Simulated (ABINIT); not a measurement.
# Effective mass calculation, with input and output: NaHF$_{2}$ (part 1 of 3)

The run: effective mass calculation of NaHF$_{2}$ (R-3m, 4 atoms in the cell). Method and program: Kohn-Sham DFT of a periodic cell, PBEsol, PseudoDojo NC SR PBEsol v0.4 stringent, no spin polarisation (ABINIT 10.8.3).

The structure derives from an entry of the Crystallography Open Database.

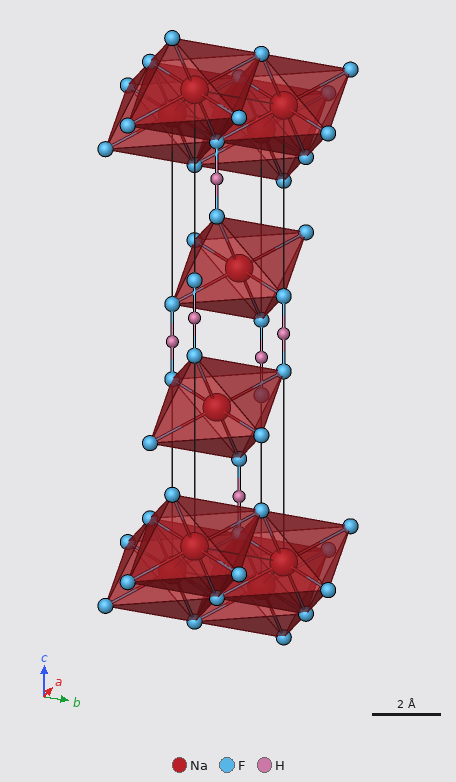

**Figure 1.** The structure as given in the input (polyhedral view of the cell 3 times as large as that of the calculation, set on its symmetry axes, seen at an oblique angle; polyhedra are completed across the faces of the cell). An atom can appear more than once, as a periodic image.

## Input
```
# Datasets
ndtset 3

# Pseudopotentials
pp_dirpath "./"
pseudos "Na.upf, F.upf, H.upf"

# Structure
acell 3*1.0
rprim
     3.2824542785     1.8951258613     8.6612447378
    -3.2824542785     1.8951258613     8.6612447378
     0.0000000000    -3.7902517226     8.6612447378
ntypat 3
znucl 11 9 1
natom 4
typat 1 2 2 3
xred
            0.0            0.0            0.0
   0.5824000000   0.5824000000   0.5824000000
   0.4176000000   0.4176000000   0.4176000000
            1/2            1/2            1/2

# Plane-wave basis
ecut 38.0

# Exchange and correlation
ixc -116133

# Bands and occupations
occopt 1

# SCF cycle
nstep 80
diemac 6.0

# Output
iomode 3
prteig 0
prtebands 0

# Dataset 1: ground state
kptopt1 1
ngkpt1 6 6 6
nshiftk1 1
shiftk1 0.0 0.0 0.0
nband1 12
tolvrs1 1.0e-14
prtden1 1
prtwf1 0

# Datasets 2 and 3: the band edges
kptopt2 0
nkpt2 2
kpt2
  0.4285714300 0.4285714300 0.4285714300
  0.0 0.0 0.0
istwfk2 2*1
nband2 18
getden2 1
kptopt3 0
nkpt3 2
kpt3
  0.4285714300 0.4285714300 0.4285714300
  0.0 0.0 0.0
istwfk3 2*1
nband3 18
getden3 1

# Dataset 2: bands at fixed density
iscf2 -2
nbdbuf2 2
tolwfr2 1.0e-20
nstep2 200

# Dataset 3: effective masses
iscf3 -3
getwfk3 2
rfelfd3 2
rfdir3 1 1 1
nqpt3 1
qpt3 0.0 0.0 0.0
tolwfr3 1.0e-20
nbdbuf3 2
nstep3 200
efmas3 1
efmas_bands3 11 12 13 13
efmas_calc_dirs3 1
efmas_n_dirs3 5
efmas_dirs3
  1 0 0
  0 1 0
  0 0 1
  1 1 0
  1 1 1
efmas_ntheta3 100
prtwf3 0
prtden3 0
prtpot3 0
```

Launched with:
```bash
abinit run.abi > log 2>&1
```

## The program's output
```
.Version 10.8.3 of ABINIT
 DATASET    1 : space group R-3 m (#166); Bravais hR (rhombohedral)
================================================================================
 Values of the parameters that define the memory need for DATASET  1.
     intxc =       0    ionmov =       0      iscf =       7    lmnmax =       5
     lnmax =       5     mgfft =      54  mpssoang =       3    mqgrid =    3001
     natom =       4  nloc_mem =       1    nspden =       1   nspinor =       1
    nsppol =       1      nsym =      12    n1xccc =    2501    ntypat =       3
    occopt =       1   xclevel =       2
       mpw =        3639          nfft =      157464          nkpt =          32
================================================================================
================================================================================

 DATASET    2 : space group R-3 m (#166); Bravais hR (rhombohedral)
================================================================================
 Values of the parameters that define the memory need for DATASET  2.
     intxc =       0    ionmov =       0      iscf =      -2    lmnmax =       5
     lnmax =       5     mgfft =      54  mpssoang =       3    mqgrid =    3001
     natom =       4  nloc_mem =       1    nspden =       1   nspinor =       1
    nsppol =       1      nsym =      12    n1xccc =    2501    ntypat =       3
    occopt =       1   xclevel =       2
       mpw =        3607          nfft =      157464          nkpt =           2
================================================================================
================================================================================

 DATASET    3 : space group R-3 m (#166); Bravais hR (rhombohedral)
================================================================================
 Values of the parameters that define the memory need for DATASET  3 (RF).
     intxc =       0      iscf =      -3    lmnmax =      13     lnmax =       5
     mgfft =      54  mpssoang =       3    mqgrid =    3001     natom =       4
  nloc_mem =       1    nspden =       1   nspinor =       1    nsppol =       1
      nsym =      12    n1xccc =    2501    ntypat =       3    occopt =       1
   xclevel =       2
      nfft =      157464          nkpt =           2
================================================================================
================================================================================

--------------------------------------------------------------------------------
------------- Echo of variables that govern the present computation ------------
--------------------------------------------------------------------------------
 -outvars: echo values of preprocessed input variables --------
            acell      1.0000000000E+00  1.0000000000E+00  1.0000000000E+00 Bohr
              amu      2.29897680E+01  1.89984032E+01  1.00794000E+00
           diemac      6.00000000E+00
             ecut      3.80000000E+01 Hartree
           getden1          0
           getden2          1
           getden3          1
           getwfk1          0
           getwfk2          0
           getwfk3          2
             iscf1          7
             iscf2         -2
             iscf3         -3
              ixc     -116133
           jdtset        1    2    3
           kptopt1          1
           kptopt2          0
           kptopt3          0
         kptrlatt        6    0    0      0    6    0      0    0    6
          kptrlen1     3.93894513E+01
          kptrlen2     3.00000000E+01
          kptrlen3     3.00000000E+01
            natom           4
            nband1         12
            nband2         18
            nband3         18
           nbdbuf1          0
           nbdbuf2          2
           nbdbuf3          2
           ndtset           3
            ngfft          54      54      54
             nkpt1         32
             nkpt2          2
             nkpt3          2
             nqpt1          0
             nqpt2          0
             nqpt3          1
            nstep1         80
            nstep2        200
            nstep3        200
             nsym          12
           ntypat           3
        optdriver1          0
        optdriver2          0
        optdriver3          1
           prtden1          1
           prtden2          1
           prtden3          0
        prtebands           0
           prteig           0
            prtwf1          0
            prtwf2          1
            prtwf3          0
           rfelfd1          0
           rfelfd2          0
           rfelfd3          2
            rprim      3.2824542785E+00  1.8951258613E+00  8.6612447378E+00
                      -3.2824542785E+00  1.8951258613E+00  8.6612447378E+00
                       0.0000000000E+00 -3.7902517226E+00  8.6612447378E+00
           shiftk1     0.00000000E+00  0.00000000E+00  0.00000000E+00
           shiftk2     5.00000000E-01  5.00000000E-01  5.00000000E-01
           shiftk3     5.00000000E-01  5.00000000E-01  5.00000000E-01
          spgroup         166
           tolvrs1     1.00000000E-14
           tolvrs2     0.00000000E+00
           tolvrs3     0.00000000E+00
           tolwfr1     0.00000000E+00
           tolwfr2     1.00000000E-20
           tolwfr3     1.00000000E-20
            typat      1  2  2  3
           useylm1          0
           useylm2          0
           useylm3          1
           xangst      0.0000000000E+00  0.0000000000E+00  0.0000000000E+00
                      -5.6235238351E-17  1.5602172202E-17  8.0079999945E+00
                       1.5265810798E-16  1.0189877245E-16  5.7419999961E+00
                       0.0000000000E+00  0.0000000000E+00  6.8749999953E+00
            xcart      0.0000000000E+00  0.0000000000E+00  0.0000000000E+00
                      -1.0626919911E-16  2.9483832431E-17  1.5132926806E+01
                       2.8848201497E-16  1.9256077249E-16  1.0850807408E+01
                       0.0000000000E+00  0.0000000000E+00  1.2991867107E+01
             xred      0.0000000000E+00  0.0000000000E+00  0.0000000000E+00
                       5.8240000000E-01  5.8240000000E-01  5.8240000000E-01
                       4.1760000000E-01  4.1760000000E-01  4.1760000000E-01
                       5.0000000000E-01  5.0000000000E-01  5.0000000000E-01
            znucl       11.00000    9.00000    1.00000

================================================================================

 chkinp: Checking input parameters for consistency, jdtset=   1.

 chkinp: Checking input parameters for consistency, jdtset=   2.

 chkinp: Checking input parameters for consistency, jdtset=   3.

================================================================================
== DATASET  1 ==================================================================

--- !DatasetInfo
iteration_state: {dtset: 1, }
dimensions: {natom: 4, nkpt: 32, mband: 12, nsppol: 1, nspinor: 1, nspden: 1, mpw: 3639, }
cutoff_energies: {ecut:  38.0, pawecutdg:  -1.0, }
electrons: {nelect:   2.40000000E+01, charge:   0.00000000E+00, occopt:   1.00000000E+00, tsmear:   1.00000000E-02, }
meta: {optdriver: 0, ionmov: 0, optcell: 0, iscf: 7, paral_kgb: 0, }
...

 Real(R)+Recip(G) space primitive vectors, cartesian coordinates (Bohr,Bohr^-1):
 R(1)=  3.2824543  1.8951259  8.6612447  G(1)=  0.1523250  0.0879449  0.0384856
 R(2)= -3.2824543  1.8951259  8.6612447  G(2)= -0.1523250  0.0879449  0.0384856
 R(3)=  0.0000000 -3.7902517  8.6612447  G(3)=  0.0000000 -0.1758898  0.0384856
 Unit cell volume ucvol=  3.2327216E+02 bohr^3
 Angles (23,13,12)=  4.06314301E+01  4.06314301E+01  4.06314301E+01 degrees

 getcut: wavevector=  0.0000  0.0000  0.0000  ngfft=  54  54  54
         ecut(hartree)=     38.000   => boxcut(ratio)=   2.05942

--- Pseudopotential description ------------------------------------------------
- pspini: atom type   1  psp file is ./Na.upf
  11.00000   9.00000  180301                  znucl, zion, pspdat
12 -116133 1 -1 2016                          pspcod,pspxc,lmax,lloc,mmax
     nproj     2     2     0

- pspini: atom type   2  psp file is ./F.upf
   9.00000   7.00000  180301                  znucl, zion, pspdat
12 -116133 2 -1 832                           pspcod,pspxc,lmax,lloc,mmax
     nproj     2     2     1

- pspini: atom type   3  psp file is ./H.upf
   1.00000   1.00000  180301                  znucl, zion, pspdat
12 -116133 1 -1 1180                          pspcod,pspxc,lmax,lloc,mmax
     nproj     2     1     0

   4.67556705E+02                                ecore*ucvol(ha*bohr**3)
--------------------------------------------------------------------------------

================================================================================

--- !BeginCycle
iteration_state: {dtset: 1, }
solver: {iscf: 7, nstep: 80, nline: 4, wfoptalg: 0, }
tolerances: {tolvrs: 1.00E-14, }
...

     iter   Etot(hartree)      deltaE(h)  residm     vres2
 ETOT  1  -95.214752348671    -9.521E+01 3.223E-01 2.376E+02
 ETOT  2  -95.478140343462    -2.634E-01 3.712E-03 9.586E+01
 ETOT  3  -95.487973264711    -9.833E-03 8.444E-05 2.091E+01
 ETOT  4  -95.488610269440    -6.370E-04 5.747E-05 3.135E+00
 ETOT  5  -95.488806602929    -1.963E-04 1.527E-05 7.668E-01
 ETOT  6  -95.488853362231    -4.676E-05 4.429E-06 5.666E-02
 ETOT  7  -95.488854344835    -9.826E-07 3.938E-08 5.370E-03
 ETOT  8  -95.488854697517    -3.527E-07 3.287E-08 9.853E-05
 ETOT  9  -95.488854698762    -1.245E-09 1.814E-10 5.052E-06
 ETOT 10  -95.488854699009    -2.463E-10 2.759E-11 7.185E-08
 ETOT 11  -95.488854699012    -3.737E-12 1.235E-13 1.629E-09
 ETOT 12  -95.488854699013    -5.826E-13 8.432E-15 5.909E-11
 ETOT 13  -95.488854699019    -5.869E-12 5.508E-17 7.134E-13
 ETOT 14  -95.488854699015     4.093E-12 6.676E-19 3.208E-14
 ETOT 15  -95.488854699016    -1.066E-12 1.601E-19 1.611E-15

 At SCF step   15       vres2   =  1.61E-15 < tolvrs=  1.00E-14 =>converged.

 Cartesian components of stress tensor (hartree/bohr^3)
  sigma(1 1)=  2.54695192E-05  sigma(3 2)=  0.00000000E+00
  sigma(2 2)=  2.54695192E-05  sigma(3 1)=  0.00000000E+00
  sigma(3 3)= -1.43135071E-05  sigma(2 1)=  0.00000000E+00

--- !ResultsGS
iteration_state: {dtset: 1, }
comment   : Summary of ground state results
lattice_vectors:
- [  3.2824543,   1.8951259,   8.6612447, ]
- [ -3.2824543,   1.8951259,   8.6612447, ]
- [  0.0000000,  -3.7902517,   8.6612447, ]
lattice_lengths: [   9.45427,    9.45427,    9.45427, ]
lattice_angles: [ 40.631,  40.631,  40.631, ] # degrees, (23, 13, 12)
lattice_volume:   3.2327216E+02
convergence: {deltae: -1.066E-12, res2:  1.611E-15, residm:  1.601E-19, diffor: null, }
etotal    :  -9.54888547E+01
entropy   :   0.00000000E+00
fermie    :  -1.26494425E-01
cartesian_stress_tensor: # hartree/bohr^3
- [  2.54695192E-05,   0.00000000E+00,   0.00000000E+00, ]
- [  0.00000000E+00,   2.54695192E-05,   0.00000000E+00, ]
- [  0.00000000E+00,   0.00000000E+00,  -1.43135071E-05, ]
pressure_GPa:  -3.5919E-01
xred      :
- [  0.0000E+00,   0.0000E+00,   0.0000E+00, Na]
- [  5.8240E-01,   5.8240E-01,   5.8240E-01,  F]
- [  4.1760E-01,   4.1760E-01,   4.1760E-01,  F]
- [  5.0000E-01,   5.0000E-01,   5.0000E-01,  H]
cartesian_forces: # hartree/bohr
- [ -2.64241834E-19,  -2.16840434E-19,  -0.00000000E+00, ]
- [  7.65365691E-19,   5.02249209E-19,   3.97322096E-03, ]
- [ -2.36882024E-19,  -6.85683402E-20,  -3.97322096E-03, ]
- [ -2.64241834E-19,  -2.16840434E-19,  -0.00000000E+00, ]
force_length_stats: {min:   3.41823815E-19, max:   3.97322096E-03, mean:   1.98661048E-03, }
...

 Integrated electronic density in atomic spheres:
 ------------------------------------------------
 Atom  Sphere_radius  Integrated_density
    1        2.00000          7.95200457
    2        2.00000          7.12708857
    3        2.00000          7.12708857
    4        2.00000          4.90108319
================================================================================

 ----iterations are completed or convergence reached----

 Mean square residual over all n,k,spin=   43.066E-21; max=  16.007E-20
 reduced coordinates (array xred) for    4 atoms
       0.000000000000      0.000000000000      0.000000000000
       0.582400000000      0.582400000000      0.582400000000
       0.417600000000      0.417600000000      0.417600000000
       0.500000000000      0.500000000000      0.500000000000
 rms dE/dt=  2.4334E-02; max dE/dt=  3.4413E-02; dE/dt below (all hartree)
    1       0.000000000000      0.000000000000      0.000000000000
    2      -0.034413039112     -0.034413039112     -0.034413039112
    3       0.034413039112      0.034413039112      0.034413039112
    4       0.000000000000      0.000000000000      0.000000000000

 cartesian coordinates (angstrom) at end:
    1      0.00000000000000     0.00000000000000     0.00000000000000
    2     -0.00000000000000     0.00000000000000     8.00799999450430
    3      0.00000000000000     0.00000000000000     5.74199999605941
    4      0.00000000000000     0.00000000000000     6.87499999528186

 cartesian forces (hartree/bohr) at end:
    1     -0.00000000000000    -0.00000000000000    -0.00000000000000
    2      0.00000000000000     0.00000000000000     0.00397322095770
    3     -0.00000000000000    -0.00000000000000    -0.00397322095770
    4     -0.00000000000000    -0.00000000000000    -0.00000000000000
 frms,max,avg= 1.6220607E-03 3.9732210E-03   0.000E+00  0.000E+00  0.000E+00 h/b

 cartesian forces (eV/Angstrom) at end:
    1     -0.00000000000000    -0.00000000000000    -0.00000000000000
    2      0.00000000000000     0.00000000000000     0.20431123632366
    3     -0.00000000000000    -0.00000000000000    -0.20431123632366
    4     -0.00000000000000    -0.00000000000000    -0.00000000000000
 frms,max,avg= 8.3409713E-02 2.0431124E-01   0.000E+00  0.000E+00  0.000E+00 e/A
 length scales=  1.000000000000  1.000000000000  1.000000000000 bohr
              =  0.529177210544  0.529177210544  0.529177210544 angstroms
 Fermi (or HOMO) energy (hartree) =  -0.12649   Average Vxc (hartree)=  -0.30043
 Eigenvalues (hartree) for nkpt=  32  k points:
 kpt#   1, nband= 12, wtk=  0.00463, kpt=  0.0000  0.0000  0.0000 (reduced coord)
  -1.82753   -0.87479   -0.83452   -0.80128   -0.80128   -0.79264   -0.30980   -0.14551
  -0.14551   -0.13481   -0.13481   -0.13385
 prteigrs : prtvol=0 or 1, do not print more k-points.

--- !EnergyTerms
iteration_state     : {dtset: 1, }
comment             : Components of total free energy in Hartree
kinetic             :  6.07410423872368E+01
hartree             :  3.63236971367726E+01
xc                  : -1.80141682757819E+01
Ewald energy        : -5.02885514967938E+01
psp_core            :  1.44632530561817E+00
local_psp           : -1.05493307406510E+02
non_local_psp       : -2.02038923495579E+01
total_energy        : -9.54888546990158E+01
total_energy_eV     : -2.59838410740128E+03
band_energy         : -1.39598800561792E+01
...

 Cartesian components of stress tensor (hartree/bohr^3)
  sigma(1 1)=  2.54695192E-05  sigma(3 2)=  0.00000000E+00
  sigma(2 2)=  2.54695192E-05  sigma(3 1)=  0.00000000E+00
  sigma(3 3)= -1.43135071E-05  sigma(2 1)=  0.00000000E+00

-Cartesian components of stress tensor (GPa)         [Pressure= -3.5919E-01 GPa]
- sigma(1 1)=  7.49339126E-01  sigma(3 2)=  0.00000000E+00
- sigma(2 2)=  7.49339125E-01  sigma(3 1)=  0.00000000E+00
- sigma(3 3)= -4.21117918E-01  sigma(2 1)=  0.00000000E+00

================================================================================
== DATASET  2 ==================================================================

--- !DatasetInfo
iteration_state: {dtset: 2, }
dimensions: {natom: 4, nkpt: 2, mband: 18, nsppol: 1, nspinor: 1, nspden: 1, mpw: 3607, }
cutoff_energies: {ecut:  38.0, pawecutdg:  -1.0, }
electrons: {nelect:   2.40000000E+01, charge:   0.00000000E+00, occopt:   1.00000000E+00, tsmear:   1.00000000E-02, }
meta: {optdriver: 0, ionmov: 0, optcell: 0, iscf: -2, paral_kgb: 0, }
...

 mkfilename : getden/=0, take file _DEN from output of DATASET   1.
```

Run time: the ABINIT run behind this (4 atoms in its input) needed 68 s of wall time on one thread of AMD EPYC 9R45 (Zen 5). The host was shared with other jobs, which can slow a run.
